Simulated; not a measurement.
**EuGaSn (amorphous cell): density, localisation and related maps**

Input file:

```
crystal:
  lattice:
    - [8.0174099756, 0.0, 0.0]
    - [0.0, 8.0174099756, 0.0]
    - [0.0, 0.0, 8.0174099756]
  atoms:
    - { symbol: Eu, position: [0.0815427194, 0.6859457037, 0.6559715121], spin: 7.43 }
    - { symbol: Eu, position: [0.3190180533, 0.4373474885, 0.4085746765], spin: 7.46 }
    - { symbol: Eu, position: [0.7306254948, 0.6932638507, 0.9233192225], spin: 7.45 }
    - { symbol: Eu, position: [0.2405899091, 0.1186775458, 0.9213516571], spin: 7.47 }
    - { symbol: Eu, position: [0.5750086527, 0.1861724731, 0.6671521535], spin: 7.46 }
    - { symbol: Eu, position: [0.8148114484, -0.0634518206, 0.3760537581], spin: 7.46 }
    - { symbol: Ga, position: [-0.0856597788, 0.2875257187, 0.0574122683] }
    - { symbol: Ga, position: [0.978179405, 0.30984095, 0.6093950173] }
    - { symbol: Ga, position: [0.3717810406, 0.4949697476, 0.8083997483] }
    - { symbol: Ga, position: [0.6860135686, 0.0495768913, 0.0225531541] }
    - { symbol: Ga, position: [0.4359188537, 0.9861469221, 0.2535647924] }
    - { symbol: Ga, position: [0.9053696221, 0.0133586121, -0.2294829577] }
    - { symbol: Sn, position: [0.1827376985, 1.0464813456, 0.4918914202] }
    - { symbol: Sn, position: [0.4676754136, 0.805190453, 0.5916187019] }
    - { symbol: Sn, position: [0.2294141947, 0.7254716065, 1.0576303264] }
    - { symbol: Sn, position: [0.7031624572, 0.5338398797, 0.5189704809] }
    - { symbol: Sn, position: [0.9693323572, 0.5724804197, 0.2618190805] }
    - { symbol: Sn, position: [0.5410345085, 0.3578952401, 0.0837256143] }
basis:
  ecutwfc: 420
kpoints:
  mp_grid: { grid: [2, 2, 2] }
hamiltonian:
  xc: pbe
scf:
  occupations: { method: gaussian, width: 0.05 }
  lower_state_search: "off"
  n_extra_bands: 126
output:
  forces: true
  stress: true
  eigenvalues: true
  populations: true
  dos: { projected: true, de: 0.05 }
  bader: true
  write_density: true
  write_potential: true
  elf: true
  volumetric_format: npy
magnetization:
  spin_polarized: true
checkpoint:
  read: start.run
  write: ck
  compress: false
  write_wavefunctions: false
  write_every: 100000
```

Command:

```sh
dft run input.yaml --threads 8 --pin off --max-ram 14336MiB --backend cpu --events-out ev --progress --plain --runs-dir out
```

Not relaxed (largest force 0.5 eV/Å); no Hubbard U on the f states and no spin–orbit coupling; spin-polarised.

These are results of an electronic-structure code, DFT PBE, scalar-relativistic, plane waves, PAW, not measurements.

The density is the valence pseudo-density of a PAW calculation; it isn't the true density close to the nuclei.

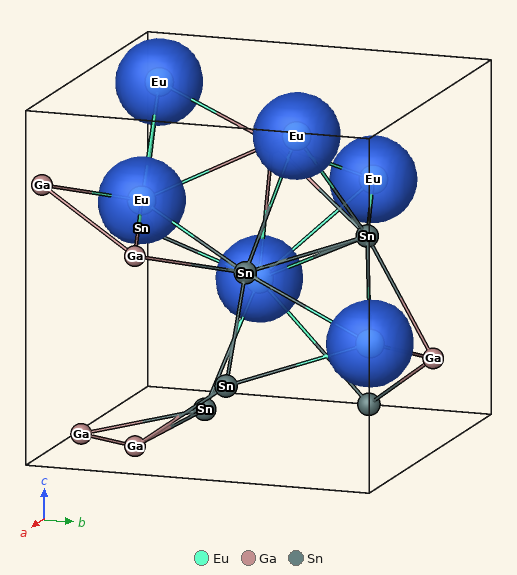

Figure 1. Isosurfaces of the spin density (up minus down) at +0.15 (blue) and −0.15 e/Å³ (red), seen slightly off an axis. Sticks mark near contacts.

Describe the spin distribution.

The spin density sits on Eu: +6.8 μB (×6) in one cell of 18 atoms: parallel moments (a ferromagnetic arrangement) in this solution. The cell of the calculation (18 atoms) carries 42.1 μB of net spin moment. Only one sign reaches the isovalue.

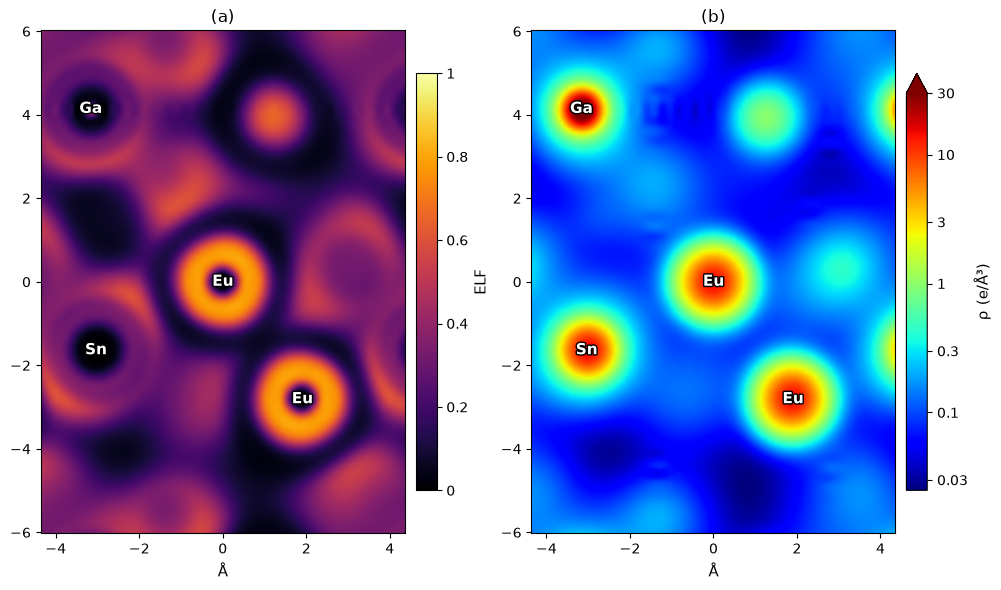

Figure 2. (a) electron localisation function; (b) valence charge density (pseudo) on the (011̄) plane of the calculation cell.

What does the map show?

The section cuts through Eu, Ga and Sn sites.
Atoms just off the plane (Eu, 0.9 Å away) can leave unmarked features too.
Eu–Eu (3.40 Å): the density is about 0.09 e/Å³ at the midpoint; the ELF is about 0.05 at the midpoint: no shared electron pair shows on this line.
Between the atoms the lowest density in this plane is 0.02 e/Å³.
The features right at Eu lie inside the PAW spheres, where the map follows smoothed inner orbitals and isn't to be read closely.

Does the calculation give a band gap?

It is metallic or semimetallic at this level of theory: no gap opens.

How much charge does the calculation move between the atoms?

Electrons move from Eu towards Ga and Sn. Bader charges: Eu +1.00 to +1.15, Ga −0.63 to −0.27 and Sn −0.73 to −0.42 e.

Time and hardware: the PBE single point behind this (18 atoms in its input) took 81 s (wall time) on 8 threads of Arm Neoverse V1, with a peak memory of 4.5 GiB. The host was shared, so the time is rough. The program was a development build.
